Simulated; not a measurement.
## Te_H-Si_Al (+1) in a 64-atom cell of AlH3 (R-3c)

How does the lattice of AlH3 (R-3c) respond to Te_H-Si_Al at charge +1, and which states lie at the filling edge? The model is a cell of 64 host atoms with 1 H and 1 Al taken out and 1 Te and 1 Si put in.

Program: an electronic-structure code. Level of theory: plane-wave PAW DFT, PBEsol; relaxation and single points of a defect supercell at fixed charge in a uniform background. Results are calculated unless marked as measured.

### Step 1. Starting point

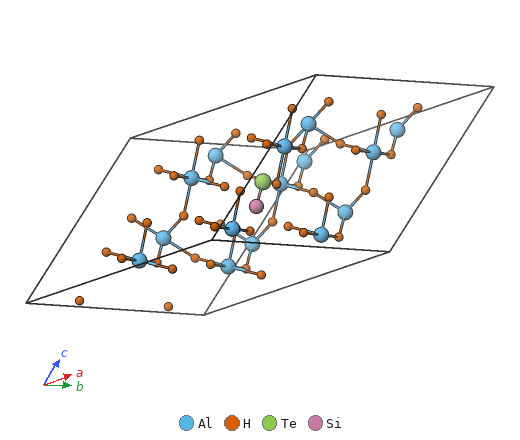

The starting structure, seen from a free direction (aluminium blue, hydrogen orange, tellurium green, silicon pink). Bonds to atoms that aren't drawn are left out.

The cell holds 64 atoms: 15 Al, 47 H, 1 Te and 1 Si. Its edges and angles: a = 9.317 Å, b = 9.317 Å, c = 9.317 Å, α = 55.6°, β = 55.6°, γ = 55.6°. It derives from AlH3 (space group R-3c). Nearest the centre at fractional (0.438, 0.529, 0.596): Si58 at 0.85 Å, Te28 at 0.88 Å, H23 at 1.89 Å, H56 at 1.90 Å, H13 at 1.94 Å, H43 at 1.95 Å, Al25 at 2.41 Å, H38 at 2.57 Å. The cell carries charge +1.

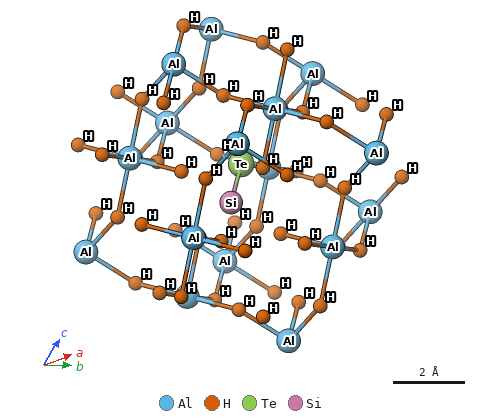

The atoms within 5 Å of the centre. Bonds to atoms that aren't drawn are left out.

Screening for the image-charge correction: ε∞ = (4.97, 4.97, 5.17), ε0 = (11.61, 11.61, 14.44), computed on the host (DFPT, PBEsol).

The cell's shortest repeat is 8.7 Å.

The total moment is held at 1 μB.

### Step 2. Geometry, PBEsol

Each atom starts 0.08 Å or so off its site in a random direction. Forces are taken at one point at (¼, ¼, ¼). The cell holds 1 electron fewer than the neutral one, with a uniform background that keeps it neutral on the whole. The electron count is odd, so at least one spin is unpaired; this run locks the moment at 1 μB.

qp1_M1.relax/input.yaml reads:

```yaml
crystal:
  lattice:
    - [4.3454533, 2.50884867, 7.85045453]
    - [-4.3454533, 2.50884867, 7.85045453]
    - [0.0, -5.01769723, 7.85045456]
  atoms:
    - { symbol: Al, position: [0.25, 0.25, 0.25] }
    - { symbol: Al, position: [0.0, 0.0, 0.0] }
    - { symbol: H, position: [0.20120597, 0.375, 0.04879403] }
    - { symbol: H, position: [0.375, 0.04879403, 0.20120597] }
    - { symbol: H, position: [0.45120597, 0.29879403, 0.125] }
    - { symbol: H, position: [0.125, 0.45120597, 0.29879403] }
    - { symbol: H, position: [0.29879403, 0.125, 0.45120597] }
    - { symbol: H, position: [0.04879403, 0.20120597, 0.375] }
    - { symbol: Al, position: [0.25, 0.25, 0.75] }
    - { symbol: Al, position: [0.0, 0.0, 0.5] }
    - { symbol: H, position: [0.20120597, 0.375, 0.54879403] }
    - { symbol: H, position: [0.375, 0.04879403, 0.70120597] }
    - { symbol: H, position: [0.45120597, 0.29879403, 0.625] }
    - { symbol: H, position: [0.125, 0.45120597, 0.79879403] }
    - { symbol: H, position: [0.29879403, 0.125, 0.95120597] }
    - { symbol: H, position: [0.04879403, 0.20120597, 0.875] }
    - { symbol: Al, position: [0.25, 0.75, 0.25] }
    - { symbol: Al, position: [0.0, 0.5, 0.0] }
    - { symbol: H, position: [0.20120597, 0.875, 0.04879403] }
    - { symbol: H, position: [0.375, 0.54879403, 0.20120597] }
    - { symbol: H, position: [0.45120597, 0.79879403, 0.125] }
    - { symbol: H, position: [0.125, 0.95120597, 0.29879403] }
    - { symbol: H, position: [0.29879403, 0.625, 0.45120597] }
    - { symbol: H, position: [0.04879403, 0.70120597, 0.375] }
    - { symbol: Al, position: [0.25, 0.75, 0.75] }
    - { symbol: Al, position: [0.0, 0.5, 0.5] }
    - { symbol: H, position: [0.20120597, 0.875, 0.54879403] }
    - { symbol: Te, position: [0.375, 0.54879403, 0.70120597] }
    - { symbol: H, position: [0.45120597, 0.79879403, 0.625] }
    - { symbol: H, position: [0.125, 0.95120597, 0.79879403] }
    - { symbol: H, position: [0.29879403, 0.625, 0.95120597] }
    - { symbol: H, position: [0.04879403, 0.70120597, 0.875] }
    - { symbol: Al, position: [0.75, 0.25, 0.25] }
    - { symbol: Al, position: [0.5, 0.0, 0.0] }
    - { symbol: H, position: [0.70120597, 0.375, 0.04879403] }
    - { symbol: H, position: [0.875, 0.04879403, 0.20120597] }
    - { symbol: H, position: [0.95120597, 0.29879403, 0.125] }
    - { symbol: H, position: [0.625, 0.45120597, 0.29879403] }
    - { symbol: H, position: [0.79879403, 0.125, 0.45120597] }
    - { symbol: H, position: [0.54879403, 0.20120597, 0.375] }
    - { symbol: Al, position: [0.75, 0.25, 0.75] }
    - { symbol: Al, position: [0.5, 0.0, 0.5] }
    - { symbol: H, position: [0.70120597, 0.375, 0.54879403] }
    - { symbol: H, position: [0.875, 0.04879403, 0.70120597] }
    - { symbol: H, position: [0.95120597, 0.29879403, 0.625] }
    - { symbol: H, position: [0.625, 0.45120597, 0.79879403] }
    - { symbol: H, position: [0.79879403, 0.125, 0.95120597] }
    - { symbol: H, position: [0.54879403, 0.20120597, 0.875] }
    - { symbol: Al, position: [0.75, 0.75, 0.25] }
    - { symbol: Al, position: [0.5, 0.5, 0.0] }
    - { symbol: H, position: [0.70120597, 0.875, 0.04879403] }
    - { symbol: H, position: [0.875, 0.54879403, 0.20120597] }
    - { symbol: H, position: [0.95120597, 0.79879403, 0.125] }
    - { symbol: H, position: [0.625, 0.95120597, 0.29879403] }
    - { symbol: H, position: [0.79879403, 0.625, 0.45120597] }
    - { symbol: H, position: [0.54879403, 0.70120597, 0.375] }
    - { symbol: Al, position: [0.75, 0.75, 0.75] }
    - { symbol: Si, position: [0.5, 0.5, 0.5] }
    - { symbol: H, position: [0.70120597, 0.875, 0.54879403] }
    - { symbol: H, position: [0.875, 0.54879403, 0.70120597] }
    - { symbol: H, position: [0.95120597, 0.79879403, 0.625] }
    - { symbol: H, position: [0.625, 0.95120597, 0.79879403] }
    - { symbol: H, position: [0.79879403, 0.625, 0.95120597] }
    - { symbol: H, position: [0.54879403, 0.70120597, 0.875] }
  host:
    repeats: [2, 2, 2]
    atoms:
      - { symbol: Al, position: [0.5, 0.5, 0.5] }
      - { symbol: Al, position: [0.0, 0.0, 0.0] }
      # ... 6 more atoms of the perfect host
total_charge: 1
basis:
  ecutwfc: 420
  xc_grid: 2
hamiltonian:
  xc: pbesol
kpoints:
  mp_grid: { grid: [1, 1, 1], shift: [0.25, 0.25, 0.25] }
magnetization:
  spin_polarized: true
  initial_magnetization: 1
  spin_locking: { lock_magnetization: hard }
scf:
  occupations: { method: fixed }
  max_iter: 80
output:
  forces: true
  charged_corrections:
    epsilon: [4.97, 4.97, 5.17]
    static_epsilon: [11.61, 11.61, 14.44]
    defect_position: [0.4375, 0.529345, 0.595655]
relax:
  f_tol: 0.02
  max_steps: 80
  random_displacement: { amplitude: 0.08, seed: 2873 }
checkpoint:
  write: "../qp1_M1.relax.run"
  compress: false
  write_wavefunctions: true
  write_every: 100000
```

Command:

```
dft run input.yaml --threads 2 --pin off --max-ram 3768MiB --backend cpu --events-out ev --progress --plain --runs-dir out
```

Numbers of over 12 decimals in the logs are rounded to 6 here.

Log:

```text
[... repeated set-up lines and file paths are left out, and long positions are rounded to six places ...]
Engine: dft, aarch64-unknown-linux-gnu
Pseudopotentials: kind: paw
Pseudopotential: Al, paw, valence charge 3, recommended cutoff 420 eV (normal), Al.paw
Pseudopotential: H, paw, valence charge 1, recommended cutoff 420 eV (normal), H.paw
Pseudopotential: Te, paw, valence charge 16, recommended cutoff 420 eV (normal), Te.paw
Pseudopotential: Si, paw, valence charge 4, recommended cutoff 420 eV (normal), Si.paw
Functional definition: PBEsol
  exchange = pbesol_x
  correlation = pbesol_c
Crystal: 64 atoms, lattice volume = 513.518 Å³
Basis set: ecut = 420 eV, 10017 PW (Γ), exchange–correlation on 128×128×128 points (8 copies of the dense FFT grid, shifted against one another)
Bands: 120, of which v1, the nominal top of the filled ones, is band 56 counted from 1 (55 counted from 0)
Symmetry: 1 space group operations
k-points: 1
Non-local potential: Al, projectors of the file, l = 0: 2, l = 1: 2, l = 2: 1
Non-local potential: H, projectors of the file, l = 0: 2, l = 1: 1
Non-local potential: Te, projectors of the file, l = 0: 2, l = 1: 2, l = 2: 2, l = 3: 2
Non-local potential: Si, projectors of the file, l = 0: 2, l = 1: 2, l = 2: 2
PAW form: soft (Blöchl's): semilocal exchange-correlation on the pseudo side does not see the compensation charge
PAW frozen core: Al, regenerated for the run's functional, and the local potential with it (the file was generated under x = pbe(κ = 0.804, μ = 0.219515), c = pbe(β = 0.066725))
PAW frozen core: Te, regenerated for the run's functional, and the local potential with it (the file was generated under x = pbe(κ = 0.804, μ = 0.219515), c = pbe(β = 0.066725))
PAW frozen core: Si, regenerated for the run's functional, and the local potential with it (the file was generated under x = pbe(κ = 0.804, μ = 0.219515), c = pbe(β = 0.066725))
PAW one-centre angular grid: Al, 110 points (default); XC on 64 Gauss nodes
PAW one-centre angular grid: H, 110 points (default); XC on 64 Gauss nodes
PAW one-centre angular grid: Te, 590 points (default); XC on 64 Gauss nodes
PAW one-centre angular grid: Si, 110 points (default); XC on 64 Gauss nodes
Initial density: superposition of atomic densities (chi_scale 0.1, normalization cell, long waves kept (reshape's long-wave potential 0.11 eV rms))
Starting moments: Σ|m| = 1 μB on 64 of 64 sites
Initial wavefunctions: pseudopotential atomic-orbital guess
Functional: x = pbesol(κ = 0.804, μ = 0.123457), c = pbesol(β = 0.046)
SCF iter   1: F=—  HF=-16117.023792 eV  |F-HF|=—  |Δ(HF+E_count)|=         —  Δρ=4.50e-2 (↑4.43e-2 ↓4.50e-2)  dr2=3.36e1  dr2_m=4.49e-2  M=1.000 μB ∫|m|=1.009 μB  β_m=0.30  ethr=3.10e-3  ⟨swp⟩=5.0  Hψ=814  notcnv=0  defer=122
preconditioner: auto → Resta (q_TF=auto, 2.114 Å⁻¹)  ε∞=2.9  [insulator: Δε(μ)=0.246 eV  Ē_g=11.926 eV  n_scr=70 (ndim 8)  ℏωp=16.5 eV  f_vac=0.000  ε∞_Penn≈2.9]
spin=Collinear: Resta preconditioning applied to the charge; magnetization (m = ρ↑ − ρ↓) channel mixes plain (no charge-response kernel on spin).
SCF iter   2: F=—  HF=-16111.097911 eV  |F-HF|=—  |Δ(HF+E_count)|=    5.93e0  Δρ=3.05e-2 (↑3.03e-2 ↓3.05e-2)  dr2=1.52e1  dr2_m=1.93e-2  M=1.000 μB ∫|m|=1.012 μB  β_m=0.61  ethr=3.10e-3  ⟨swp⟩=3.0  Hψ=371  notcnv=0  defer=125
SCF iter   3: F=—  HF=-16105.894032 eV  |F-HF|=—  |Δ(HF+E_count)|=    5.20e0  Δρ=2.57e-3 (↑2.57e-3 ↓2.56e-3)  dr2=1.04e-1  dr2_m=3.98e-4  M=1.000 μB ∫|m|=1.044 μB  β_m=0.66  ethr=3.10e-3  ⟨swp⟩=2.0  Hψ=227  notcnv=0  defer=125
SCF iter   4: F=—  HF=-16105.904713 eV  |F-HF|=—  |Δ(HF+E_count)|=   1.07e-2  Δρ=9.73e-4 (↑9.33e-4 ↓9.73e-4)  dr2=1.38e-2  dr2_m=1.22e-4  M=1.000 μB ∫|m|=1.052 μB  β_m=0.79  ethr=9.40e-5  ⟨swp⟩=2.0  Hψ=371  notcnv=0  defer=125
SCF iter   5: F=—  HF=-16105.911521 eV  |F-HF|=—  |Δ(HF+E_count)|=   6.81e-3  Δρ=2.00e-4 (↑1.53e-4 ↓2.00e-4)  dr2=9.25e-4  dr2_m=1.36e-5  M=1.000 μB ∫|m|=1.056 μB  β_m=0.81  ethr=1.24e-5  ⟨swp⟩=2.5  Hψ=212  notcnv=0  defer=125
SCF iter   6: F=—  HF=-16105.911969 eV  |F-HF|=—  |Δ(HF+E_count)|=   4.49e-4  Δρ=1.36e-4 (↑4.94e-5 ↓1.36e-4)  dr2=2.49e-4  dr2_m=1.63e-5  M=1.000 μB ∫|m|=1.057 μB  β_m=0.75  ethr=8.33e-7  ⟨swp⟩=2.0  Hψ=232  notcnv=0  defer=125
SCF iter   7: F=—  HF=-16105.911979 eV  |F-HF|=—  |Δ(HF+E_count)|=   9.52e-6  Δρ=3.49e-5 (↑2.34e-5 ↓3.49e-5)  dr2=2.17e-5  dr2_m=5.42e-7  M=1.000 μB ∫|m|=1.057 μB  β_m=0.75  ethr=2.25e-7  ⟨swp⟩=2.5  Hψ=225  notcnv=0  defer=125
SCF iter   8: F=—  HF=-16105.911986 eV  |F-HF|=—  |Δ(HF+E_count)|=   6.88e-6  Δρ=8.96e-6 (↑7.59e-6 ↓8.96e-6)  dr2=1.57e-6  dr2_m=3.74e-8  M=1.000 μB ∫|m|=1.057 μB  β_m=0.76  ethr=9.01e-9  ⟨swp⟩=4.0  Hψ=571  notcnv=0
SCF iter   9: F=-16105.911987 eV  HF=-16105.911987 eV  |F-HF|=3.31e-8  |Δ(HF+E_count)|=   7.29e-7  Δρ=2.20e-6 (↑1.98e-6 ↓2.20e-6)  dr2=7.94e-8  dr2_m=1.60e-9  M=1.000 μB ∫|m|=1.057 μB  ethr=1.42e-9  ⟨swp⟩=3.0  Hψ=470  notcnv=0
SCF 1 converged in 9 iterations: F = -16105.911987 eV  dr2 = 7.94e-8
  greatest PAW one-centre occupation: 1.005 electrons in one spin orbital (limit 2), on the Te atom at site 27 (counted from 0), in its partial waves of l = 2
relax step   1: F+E_penalty+E_count = -16105.91198661 eV  Δ(F+E_penalty+E_count) = +0.000e0 eV  max|allowed force component| = 3.251e1 eV/Å  Δτ_max = 0.0000 Å  (9 SCF iters, dr2 threshold 1.00e-5 eV, accepted)
[... the SCF cycles and remarks between the steps are left out from here to the last step ...]
relax step   2: F+E_penalty+E_count = -16117.90196313 eV  Δ(F+E_penalty+E_count) = -1.199e1 eV  max|allowed force component| = 1.320e1 eV/Å  Δτ_max = 0.1949 Å  (6 SCF iters, dr2 threshold 1.00e-4 eV, accepted)
relax step   3: F+E_penalty+E_count = -16122.76963639 eV  Δ(F+E_penalty+E_count) = -4.868e0 eV  max|allowed force component| = 3.224e0 eV/Å  Δτ_max = 0.1947 Å  (6 SCF iters, dr2 threshold 1.00e-4 eV, accepted)
relax step   4: F+E_penalty+E_count = -16124.85045165 eV  Δ(F+E_penalty+E_count) = -2.081e0 eV  max|allowed force component| = 1.406e0 eV/Å  Δτ_max = 0.1968 Å  (6 SCF iters, dr2 threshold 1.00e-4 eV, accepted)
relax step   5: F+E_penalty+E_count = -16125.32486887 eV  Δ(F+E_penalty+E_count) = -4.744e-1 eV  max|allowed force component| = 5.772e-1 eV/Å  Δτ_max = 0.2000 Å  (6 SCF iters, dr2 threshold 1.00e-4 eV, accepted)
relax step   6: F+E_penalty+E_count = -16125.54474316 eV  Δ(F+E_penalty+E_count) = -2.199e-1 eV  max|allowed force component| = 6.656e-1 eV/Å  Δτ_max = 0.1833 Å  (6 SCF iters, dr2 threshold 5.62e-5 eV, accepted)
[...]
relax step  33: F+E_penalty+E_count = -16126.47693332 eV  Δ(F+E_penalty+E_count) = -2.882e-2 eV  max|allowed force component| = 6.146e-2 eV/Å  Δτ_max = 0.0733 Å  (7 SCF iters, accepted)
relax step  34: F+E_penalty+E_count = -16126.45770950 eV  Δ(F+E_penalty+E_count) = +1.922e-2 eV  max|allowed force component| = 1.872e-1 eV/Å  Δτ_max = 0.0656 Å  (7 SCF iters, rejected (line search))
relax step  35: F+E_penalty+E_count = -16126.47963048 eV  Δ(F+E_penalty+E_count) = -2.697e-3 eV  max|allowed force component| = 2.366e-2 eV/Å  Δτ_max = 0.0313 Å  (7 SCF iters, accepted)
relax step  36: F+E_penalty+E_count = -16126.48008848 eV  Δ(F+E_penalty+E_count) = -4.580e-4 eV  max|allowed force component| = 6.133e-2 eV/Å  Δτ_max = 0.0239 Å  (6 SCF iters, accepted)
relax step  37: F+E_penalty+E_count = -16126.47937652 eV  Δ(F+E_penalty+E_count) = +7.120e-4 eV  max|allowed force component| = 5.653e-2 eV/Å  Δτ_max = 0.0157 Å  (6 SCF iters, dr2 threshold 5.57e-7 eV, rejected (line search))
SCF iter   1: F=—  HF=-16126.481444 eV  |F-HF|=—  |Δ(HF+E_count)|=         —  Δρ=4.60e-4 (↑4.49e-4 ↓4.60e-4)  dr2=2.99e-3  dr2_m=5.84e-6  M=1.000 μB ∫|m|=1.058 μB  β_m=0.30  ethr=2.60e-5  ⟨swp⟩=5.0  Hψ=437  notcnv=0  defer=125
SCF iter   2: F=—  HF=-16126.481016 eV  |F-HF|=—  |Δ(HF+E_count)|=   4.28e-4  Δρ=3.25e-4 (↑3.17e-4 ↓3.25e-4)  dr2=1.45e-3  dr2_m=3.27e-6  M=1.000 μB ∫|m|=1.058 μB  β_m=0.65  ethr=2.69e-6  ⟨swp⟩=1.0  Hψ=256  notcnv=0  defer=123
SCF iter   3: F=—  HF=-16126.480614 eV  |F-HF|=—  |Δ(HF+E_count)|=   4.02e-4  Δρ=1.79e-5 (↑1.75e-5 ↓1.79e-5)  dr2=5.53e-6  dr2_m=7.42e-8  M=1.000 μB ∫|m|=1.058 μB  β_m=0.68  ethr=1.31e-6  ⟨swp⟩=2.0  Hψ=220  notcnv=0  defer=118
SCF iter   4: F=—  HF=-16126.480755 eV  |F-HF|=—  |Δ(HF+E_count)|=   1.41e-4  Δρ=5.60e-6 (↑5.60e-6 ↓5.00e-6)  dr2=4.86e-7  dr2_m=1.35e-8  M=1.000 μB ∫|m|=1.058 μB  β_m=0.76  ethr=4.99e-9  ⟨swp⟩=2.0  Hψ=233  notcnv=0  defer=118
iter 5 did not close the SCF: its close was put off for a magnetic moment that had not settled (scf_convergence_deferred on its scf_iter line)
SCF iter   5: F=-16126.480755 eV  HF=-16126.480755 eV  |F-HF|=1.79e-9  |Δ(HF+E_count)|=   7.25e-8  Δρ=1.34e-6 (↑1.34e-6 ↓1.31e-6)  dr2=3.21e-8  dr2_m=1.12e-9  M=1.000 μB ∫|m|=1.058 μB  β_m=0.80  ethr=9.01e-11  ⟨swp⟩=4.0  Hψ=571  notcnv=0
SCF iter   6: F=-16126.480755 eV  HF=-16126.480755 eV  |F-HF|=6.91e-10  |Δ(HF+E_count)|=   1.10e-8  Δρ=3.19e-7 (↑3.19e-7 ↓2.74e-7)  dr2=1.42e-9  dr2_m=6.95e-11  M=1.000 μB ∫|m|=1.058 μB  ethr=2.89e-11  ⟨swp⟩=1.0  Hψ=481  notcnv=0
SCF 38 converged in 6 iterations: F = -16126.480755 eV  dr2 = 1.42e-9
relax step  38: F+E_penalty+E_count = -16126.48075499 eV  Δ(F+E_penalty+E_count) = -6.665e-4 eV  max|allowed force component| = 1.471e-2 eV/Å  Δτ_max = 0.0077 Å  (6 SCF iters, accepted)
NSCF: frozen V_eff on 1 k-points
the band table was solved once a step of the walk had ended and its energy, with any forces and stress, was formed, with the checks that follow a solve (1677 applications of the Hamiltonian). They found nothing against the state; [...]
SCF converged after 6 iterations
Stability checked in part: among states of this total moment the steps that led to this state did not find it unstable. No probe was made; neither looks for a lower state of another moment (fixed_total_moment; see scf.lower_state_search)
Magnetization: 1.0000 μB (56.0000 up, 55.0000 down)
Absolute magnetization: 1.0621 μB (∫|ρ↑−ρ↓|, with the PAW one-centre terms)
Spin contamination: 0.0016 ħ² per cell (⟨S²⟩ above its minimum at these occupations)
Per-site moments (μB) at R_I (Å): [(0.00246034, 0.706513), (0.00072909, 0.689267), (0.00266993, 0.716296), [... 61 left out ...]
Free energy (F): -16126.480755 eV
Harris-Foulkes:  -16126.480755 eV  (|F-HF|=6.91e-10)
Internal energy: -16126.480755 eV  (E = F + TS)
E sigma→0 (E₀):  -16126.480755 eV
Fermi energy:    4.228657 (↑ 4.228657, ↓ 3.055109) eV
--- Per-component energies (eV) ---
  E_band       = -427.134879
  E_kinetic    = 1235.365972
  E_local      = -2729.023659  (includes V_loc(G=0)·N_el)
  E_nonlocal   = -68.720367
  E_hartree    = 1367.972598
  E_xc         = -1187.668176
  E_vxc        = -1134.890680  (∫ρ·V_xc dr)
  E_paw        = -11926.974742  (= ΣΔE_a)
  E_vpaw       = -465.751845  (= ΣTr[D̂ρ^β])
  E_aug_tail   = -0.059142  (compensation charges beyond the density's cutoff)
  E_ewald      = -2818.066701
  E_core_change = 0.693461  (= ΣΔE_core)
  E_smearing   = -0.000000  (= −TS)
  E_closure    = -0.000000  (closes the sum)
  E_deformation_potential = 11.491127  (in the stress; not in F)
  Σ components = -16126.480755   (vs F -16126.480755, Δ=0.00e0)
--- Forces (eV/Å), atoms counted from 1 ---
  atom   1  Al     0.00005244     0.00014135     0.00089421
  atom   2  Al    -0.00115748    -0.00182146     0.00193508
  [... 10 atoms left out ...]
  atom  13  H      0.00100806     0.00096600     0.00190595
  atom  14  H     -0.00236566    -0.00133005    -0.00031662
  [... 8 atoms left out ...]
  atom  23  H      0.00547890    -0.00856461     0.00811817
  [... 1 atom left out ...]
  atom  25  Al     0.00108868    -0.00022106     0.00031839
  [... 1 atom left out ...]
  atom  27  H      0.00143979     0.00051939    -0.00091219
  atom  28  Te     0.00416277    -0.00575334     0.00241047
  [... 9 atoms left out ...]
  atom  38  H     -0.00210567    -0.01262309     0.00330978
  [... 4 atoms left out ...]
  atom  43  H     -0.00199416     0.00495073     0.00002018
  [... 12 atoms left out ...]
  atom  56  H      0.00095641    -0.00140716     0.00064848
  [... 1 atom left out ...]
  atom  58  Si    -0.01024807     0.01470809    -0.00777369
  [... 6 atoms left out ...]
  max |Σ_I F_I| component: 6.41e-6 eV/Å
--- Charged-cell corrections in eV (Makov–Payne, q = +1.000 e, ε = [11.610, 11.610, 14.440]) ---
  F (periodic)     = -16126.480755  (uncorrected; the corrections below are reported, never added to it)
  E_corr1          = +0.207983  (monopole, q²α_M/2ε̄L, of the cell on which ε is isotropic)
  F Makov-Payne    = -16126.272772  (F + E_corr1; no measured alignment; for a localised charge, not one spread in a band: unchecked)
  no potential alignment in this run, which stands beside a crystal: run the host's input off dft write-host-input, and read the two finished runs by dft place-levels (neither reads a slab, a wire or a sheet, whose cell leaves a vacuum)
--- Band table (eV) ---
  k-point 0 ↑: bands = ["-32.7187", "-32.7014", "-32.6515", "-32.5821", [... 112 left out ...] "13.7861", "13.8725", "14.0574", "14.1298"]
  k-point 0 ↓: bands = ["-32.6508", "-32.6397", "-32.5924", "-32.5609", [... 112 left out ...] "13.8243", "13.9064", "14.0992", "14.1744"]
--- Relaxed structure (38 steps of the walk, 33 accepted, 0 SCFs on fresh bases) ---
  F+E_penalty+E_count = -16126.48075499 eV   max|allowed force component| = 1.471e-2 eV/Å
  atoms:
    - { symbol: Al, position: [0.243112, 0.247323, 0.259231] }
    - { symbol: Al, position: [0.009921, -0.013096, 0.005039] }
    [... 10 atoms left out ...]
    - { symbol: H, position: [0.596443, 0.349909, 0.390701] }
    - { symbol: H, position: [0.055022, 0.428422, 0.845703] }
    [... 8 atoms left out ...]
    - { symbol: H, position: [0.286121, 0.634906, 0.458203] }
    [... 1 atom left out ...]
    - { symbol: Al, position: [0.234366, 0.758100, 0.761888] }
    [... 1 atom left out ...]
    - { symbol: H, position: [0.193387, 0.880297, 0.556720] }
    - { symbol: Te, position: [0.391249, 0.464085, 0.665031] }
    [... 9 atoms left out ...]
    - { symbol: H, position: [0.631132, 0.607690, 0.175475] }
    [... 4 atoms left out ...]
    - { symbol: H, position: [0.797664, 0.357765, 0.458604] }
    [... 12 atoms left out ...]
    - { symbol: H, position: [0.589334, 0.686219, 0.383899] }
    [... 1 atom left out ...]
    - { symbol: Si, position: [0.661715, 0.494531, 0.357292] }
    [... 6 atoms left out ...]
```

Elapsed: 6 min, on 2 threads of Arm Neoverse V1, shared host; peak memory 1 GiB; 12 min of CPU time.

[end of part 1 of 2]

[Logs are printed without paths, hosts, clocks, repeated set-up lines and the standing remarks that a program may print on its own settings, such as how far it seeks lower states.]

[Hosts, paths, dates, database ids (printed as entryN), source tags and the programs' standing remarks are cut or masked in the printed files.]

[A defect's name tells the site on which it was built; relaxed atoms can leave that site.]

[For some hosts the program warned that the k-mesh of the response run may be too coarse for force constants and the static dielectric constant; such warnings are not shown here.]
